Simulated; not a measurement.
## Single-point calculation, with input and output: Li4NbO5 (charge −2)

- system: Li4NbO5 (defect cell, 10 atoms in the cell, total charge −2)
- method: DFT PBE, scalar-relativistic, plane waves, PAW, PAW set soft_1, no spin polarisation

The structure derives from a Materials Project entry. Figures and captions count atoms from 1; the log counts them from 0 in places.

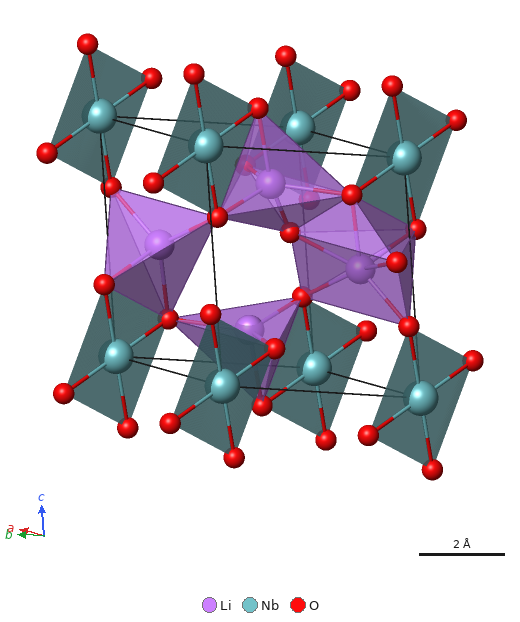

**Figure 1.** The input geometry (polyhedral view of the reduced cell, seen at an oblique angle; polyhedra are completed across the faces of the cell). An atom can appear more than once, as a periodic image.

**Key numbers**

| quantity | value |
| --- | --- |
| outcome | converged |
| electrons treated | 57 |
| free energy | −8194.9457 eV |
| Fermi energy | 8.295 eV |
| gap on the k-point mesh | none (metallic) |
| pressure | 3.04 GPa |
| largest force (length of the vector) | 9.579 eV/Å |
| hardware | 4 threads of Intel Xeon @ 3.00GHz (Skylake/Cascade Lake), 12 GiB of memory available, shared host |
| wall time | 26 s (CPU time 1.7 min) |
| peak memory | 0.97 GiB |

**Remarks**

The cell is charged and computed with a neutralising background, so its energy and pressure depend on the cell and aren't those of a real crystal. The cell holds an odd number of electrons but the run has no spin polarisation, so a band is left half filled.

**Input**
```yaml
crystal:
  lattice:
    - [-3.8511876476, 3.8511876476, 1.6478617647]
    - [3.8511876476, -3.8511876476, 1.6478617647]
    - [3.8511876476, 3.8511876476, -1.6478617647]
  atoms:
    - { symbol: Li, position: [0.3340188154, 0.1578391984, 0.4918580138] }
    - { symbol: Li, position: [0.8421608016, 0.3340188154, 0.1761796169] }
    - { symbol: Li, position: [0.1578391984, 0.6659811846, 0.8238203831] }
    - { symbol: Li, position: [0.6659811846, 0.8421608016, 0.5081419862] }
    - { symbol: Nb, position: [0.0, 0.0, 0.0] }
    - { symbol: O, position: [0.7594283594, 0.0788716348, 0.8382999942] }
    - { symbol: O, position: [0.9211283652, 0.7594283594, 0.6805567245] }
    - { symbol: O, position: [0.0788716348, 0.2405716406, 0.3194432755] }
    - { symbol: O, position: [0.2405716406, 0.9211283652, 0.1617000058] }
    - { symbol: O, position: [0.7983607276, -0.5826478513, -0.6176204571] }
total_charge: -2
basis:
  ecutwfc: 420
kpoints:
  mp_grid: { grid: [8, 8, 8] }
hamiltonian:
  xc: pbe
  pseudopotentials: { kind: paw, paw: { folder: soft_1 } }
scf:
  occupations: { method: gaussian, width: 0.05 }
output:
  forces: true
  stress: true
  eigenvalues: true
  write_density: true
  write_potential: true
  elf: true
  volumetric_format: npy
```

Launch command:
```bash
dft run input.yaml --threads 4 --pin off --max-ram 8192MiB --backend cpu --events-out ev --progress --plain --runs-dir out
```

**What the program printed**
```
Engine: dft, x86_64-unknown-linux-gnu
Pseudopotentials: kind: paw
Pseudopotential: Li, paw, valence charge 3, recommended cutoff 420 eV (normal), [file]
Pseudopotential: Nb, paw, valence charge 13, recommended cutoff 420 eV (normal), [file]
Pseudopotential: O, paw, valence charge 6, recommended cutoff 420 eV (normal), [file]
Functional definition: PBE
  parameter kappa = 0.804
  parameter beta = 0.06672455060314922
  exchange = pbe_x(kappa = kappa, mu = beta*pi^2/3)
  correlation = pbe_c(beta = beta)
Crystal: 10 atoms, lattice volume = 97.762 Å³
Basis set: ecut = 420 eV, 1921 PW (Γ), exchange–correlation on 80×80×80 points (8 copies of the dense FFT grid, shifted against one another)
Bands: 39, of which v1, the nominal top of the filled ones, is band 29 counted from 1 (28 counted from 0)
Symmetry: 1 space group operations
Space group: P1 (ITA 1), of the structure as read, at distance tolerance 4.6e-5 Å
k-points: 260 of 512 (time reversal used)
Non-local potential: Li, projectors of the file, l = 0: 3, l = 1: 2, l = 2: 1
Non-local potential: Nb, projectors of the file, l = 0: 3, l = 1: 2, l = 2: 2, l = 3: 1
Non-local potential: O, projectors of the file, l = 0: 2, l = 1: 2, l = 2: 1
PAW form: soft (Blöchl's): semilocal exchange-correlation on the pseudo side does not see the compensation charge
PAW one-centre angular grid: Li, 110 points (default); XC on 96 Gauss nodes
PAW one-centre angular grid: Nb, 590 points (default); XC on 64 Gauss nodes
PAW one-centre angular grid: O, 110 points (default); XC on 64 Gauss nodes
Initial density: superposition of atomic densities (chi_scale 0.1, normalization cell, long waves kept (reshape's long-wave potential 0.20 eV rms))
Initial wavefunctions: pseudopotential atomic-orbital guess
Functional: x = pbe(κ = 0.804, μ = 0.2195149727645171), c = pbe(β = 0.06672455060314922)
SCF iter   1: F=—  HF=-8195.856467 eV  |F-HF|=—  |Δ(HF+E_count)|=         —  Δρ=6.88e-2  dr2=3.89e0  ethr=3.10e-3  ⟨swp⟩=6.2  Hψ=44509  notcnv=0  defer=18
preconditioner: auto → Kerker (q_TF=auto, 2.494 Å⁻¹)  [metal: Δε(μ)=0.003 eV  Ē_g=12.727 eV  σ=0.050 eV  W_gap=0.04  n_scr=20 (ndim 8)  ℏωp=24.0 eV  f_vac=0.000  D(μ)=4.84/eV (n_scr^D=44)]
SCF iter   2: F=—  HF=-8195.035404 eV  |F-HF|=—  |Δ(HF+E_count)|=   8.21e-1  Δρ=3.55e-2  dr2=1.46e0  ethr=3.10e-3  ⟨swp⟩=2.9  Hψ=18246  notcnv=0  defer=1081
SCF iter   3: F=—  HF=-8194.953925 eV  |F-HF|=—  |Δ(HF+E_count)|=   8.15e-2  Δρ=8.27e-3  dr2=9.52e-2  ethr=2.57e-3  ⟨swp⟩=2.5  Hψ=14777  notcnv=0  defer=1081
SCF iter   4: F=—  HF=-8194.945106 eV  |F-HF|=—  |Δ(HF+E_count)|=   8.82e-3  Δρ=2.14e-3  dr2=9.43e-3  ethr=1.67e-4  ⟨swp⟩=2.3  Hψ=14496  notcnv=0  defer=1071
SCF iter   5: F=—  HF=-8194.945737 eV  |F-HF|=—  |Δ(HF+E_count)|=   6.31e-4  Δρ=8.24e-4  dr2=1.91e-3  ethr=1.65e-5  ⟨swp⟩=2.0  Hψ=13024  notcnv=0  defer=1059
SCF iter   6: F=—  HF=-8194.945655 eV  |F-HF|=—  |Δ(HF+E_count)|=   8.19e-5  Δρ=2.56e-4  dr2=1.90e-4  ethr=3.35e-6  ⟨swp⟩=2.6  Hψ=14979  notcnv=0  defer=1057
SCF iter   7: F=—  HF=-8194.945636 eV  |F-HF|=—  |Δ(HF+E_count)|=   1.96e-5  Δρ=1.02e-4  dr2=1.95e-5  ethr=3.33e-7  ⟨swp⟩=2.6  Hψ=13375  notcnv=0  defer=1050
SCF iter   8: F=—  HF=-8194.945676 eV  |F-HF|=—  |Δ(HF+E_count)|=   4.00e-5  Δρ=3.73e-5  dr2=2.58e-6  ethr=3.42e-8  ⟨swp⟩=2.4  Hψ=14605  notcnv=0  defer=1047
SCF iter   9: F=—  HF=-8194.945676 eV  |F-HF|=—  |Δ(HF+E_count)|=   1.89e-7  Δρ=1.20e-5  dr2=3.42e-7  ethr=4.53e-9  ⟨swp⟩=2.1  Hψ=12740  notcnv=0  defer=1047
SCF iter  10: F=-8194.945676 eV  HF=-8194.945676 eV  |F-HF|=2.72e-8  |Δ(HF+E_count)|=   1.38e-8  Δρ=4.86e-6  dr2=4.48e-8  ethr=1.75e-10  ⟨swp⟩=14.4  Hψ=64062  notcnv=0
SCF 1 converged in 10 iterations: F = -8194.945676 eV  dr2 = 4.48e-8
  greatest PAW one-centre occupation: 1.001 electrons in one spin orbital (limit 2), on the Li atom at site 1 (counted from 0), in its partial waves of l = 0
```

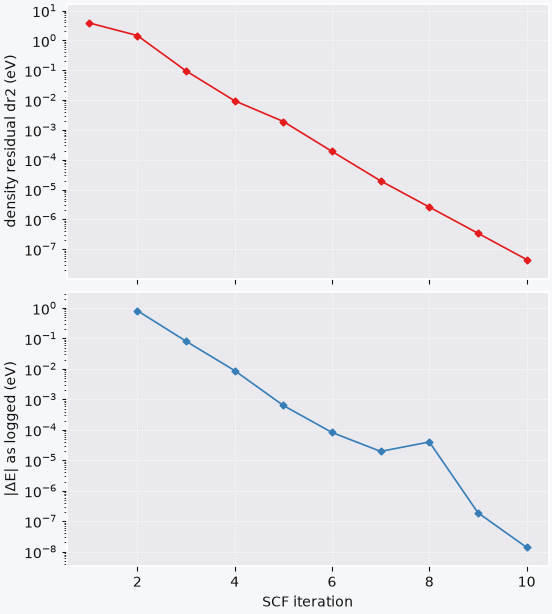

**Figure 2.** Convergence of the self-consistent field: density residual dr2 and size of the energy change against the SCF iteration. The residual falls at every step.

```
SCF converged after 10 iterations
Free energy (F): -8194.945676 eV
Harris-Foulkes:  -8194.945676 eV  (|F-HF|=2.72e-8)
Internal energy: -8194.938593 eV  (E = F + TS)
E sigma→0 (E₀):  -8194.942135 eV
Entropy (-TS):   -0.007082 eV (-0.708 meV/atom)
Fermi energy:    8.294997 eV
--- Per-component energies (eV) ---
  E_band       = -528.769306
  E_kinetic    = 1330.327722
  E_local      = -3398.605049  (includes V_loc(G=0)·N_el)
  E_nonlocal   = 285.700882
  E_hartree    = 1199.051035
  E_xc         = -583.360218
  E_vxc        = -734.826852  (∫ρ·V_xc dr)
  E_paw        = -3996.140750  (= ΣΔE_a)
  E_vpaw       = -409.476509  (= ΣTr[D̂ρ^β])
  E_aug_tail   = 0.004941  (compensation charges beyond the density's cutoff)
  E_ewald      = -3031.917156
  E_smearing   = -0.007082  (= −TS)
  E_closure    = 0.000000  (closes the sum)
  E_deformation_potential = -33.099408  (in the stress; not in F)
  Σ components = -8194.945676   (vs F -8194.945676, Δ=0.00e0)
--- Forces (eV/Å), atoms counted from 1 ---
  atom   1  Li    -0.84118314     0.32815060    -0.11802831
  atom   2  Li    -8.12949096    -1.81906723     2.16492241
  atom   3  Li    -0.26102033    -0.56141838    -0.09395398
  atom   4  Li     0.19229404    -0.37210652     0.06817550
  atom   5  Nb    -1.22674179     1.81417988     0.06449375
  atom   6  O      0.56532746    -1.84630998    -0.24099357
  atom   7  O      4.21300203     0.04281572     1.32532454
  atom   8  O     -0.09612949     1.24069888     0.25075558
  atom   9  O     -2.64197637    -3.44284457    -1.75263990
  atom  10  O      8.22588467     4.61588078    -1.66804279
  max |Σ_I F_I| component: 3.39e-5 eV/Å
--- Stress (GPa, compression-positive) ---
       22.297727       8.701761      -1.753509
        8.701777      -4.472521       1.574497
       -1.753536       1.574538      -8.690673
  P = ⅓ Tr σ = 3.0448 GPa (30.448 kbar)
--- Band table (eV; the first three rows and the last of 260) ---
  k-point 0: bands = ["-47.9668", "-38.6105", "-38.3891", "-37.5330", "-36.6578", "-24.5304", "-24.3453", "-23.7833", "-11.8648", "-11.3205", "-10.8192", "-10.4678", "-7.7933", "0.7012", "1.6959", "2.2341", "2.7321", "2.7794", "3.0514", "3.2446", "3.6524", "3.8967", "4.0530", "4.4508", "4.7316", "4.9774", "6.4977", "7.5204", "8.2845", "9.8411", "10.0118", "10.2453", "11.8797", "12.2228", "13.2531", "14.9525", "15.3416", "16.2370", "17.0331"]
  k-point 1: bands = ["-47.9668", "-38.6105", "-38.3890", "-37.5330", "-36.6578", "-24.5304", "-24.3453", "-23.7833", "-11.8426", "-11.3264", "-10.8259", "-10.4894", "-7.7796", "0.7485", "1.6333", "2.3291", "2.5012", "2.8847", "3.0576", "3.3522", "3.6051", "3.8800", "4.0364", "4.4309", "4.7314", "4.9613", "6.5323", "7.5115", "8.2908", "9.8431", "10.0125", "10.2479", "11.8828", "12.2458", "13.2787", "14.9359", "15.3492", "16.2199", "17.0547"]
  k-point 2: bands = ["-47.9668", "-38.6106", "-38.3890", "-37.5331", "-36.6578", "-24.5303", "-24.3454", "-23.7834", "-11.7839", "-11.3385", "-10.8608", "-10.5288", "-7.7480", "0.8764", "1.5744", "2.1785", "2.5411", "2.7971", "3.1187", "3.3796", "3.6747", "3.8472", "4.0020", "4.4635", "4.6622", "4.9380", "6.6065", "7.4691", "8.3137", "9.8485", "10.0217", "10.2545", "11.8865", "12.2883", "13.3272", "14.8340", "15.4882", "16.2137", "17.0882"]
  k-point 259: bands = ["-47.9667", "-38.6106", "-38.3891", "-37.5331", "-36.6579", "-24.5303", "-24.3449", "-23.7834", "-11.6546", "-11.3656", "-10.8754", "-10.6267", "-7.7854", "1.4775", "1.8865", "2.0881", "2.5705", "2.7387", "2.8723", "3.2853", "3.4039", "3.6291", "3.9639", "4.2990", "4.4428", "5.0116", "6.4838", "7.5769", "8.3322", "9.8662", "10.1887", "10.2682", "12.1573", "12.6192", "13.2407", "14.5617", "16.0206", "17.1319", "17.3476"]
```

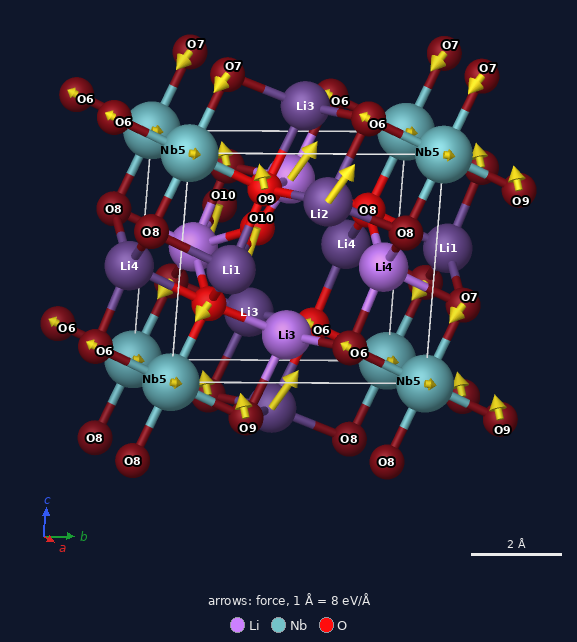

**Figure 3.** Forces on the atoms as yellow arrows (ball-and-stick view of the reduced cell, seen slightly off an axis; neighbours outside the cell are drawn fainter; atoms are numbered from 1 in the order of the input); the smallest are left out. The largest act on O10 (9.58 eV/Å); Li2 (8.61 eV/Å); O9 (4.68 eV/Å); O7 (4.42 eV/Å). The geometry is not a stationary point of this energy.

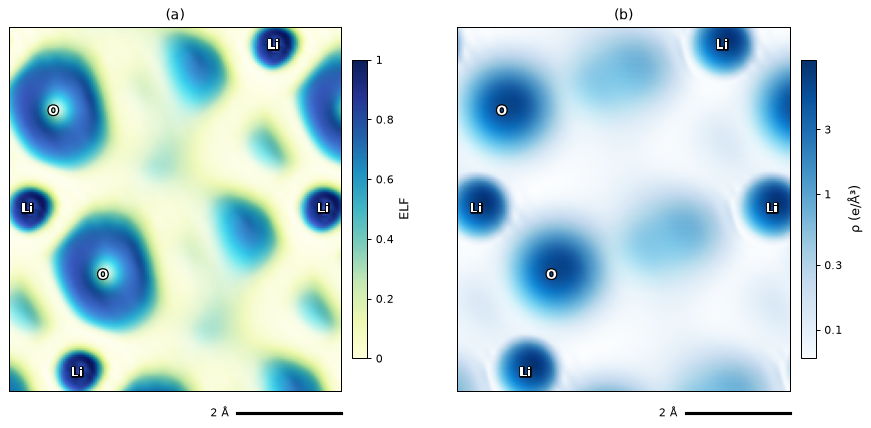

**Figure 4.** (a) ELF; (b) valence pseudo-density on the (11̄0) plane of the calculation cell. Away from the nuclei the density in this plane falls to 0.06 e/Å³ at its lowest. The strong features right at Li lie inside the PAW spheres (semicore, d or f shells) and say nothing about bonding. The fields are those of the smooth PAW valence density.

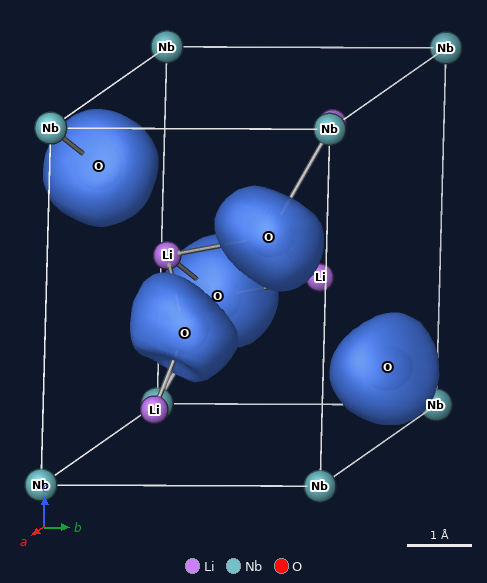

**Figure 5.** Isosurface of the ELF at 0.7 (blue), seen slightly off an axis. Core shells and regions of very low density are left out. Sticks mark near contacts. The outline is the calculation cell. Profiles from the grid: Li–O (1.35 Å): the ELF is about 0.70 at the midpoint. Nb–O (1.95 Å): the ELF peaks at about 0.80 in the valence shell of O, 0.6 Å from its nucleus, and drops to about 0.25 between the two atoms (a polar contact without a shared pair, in a metal).
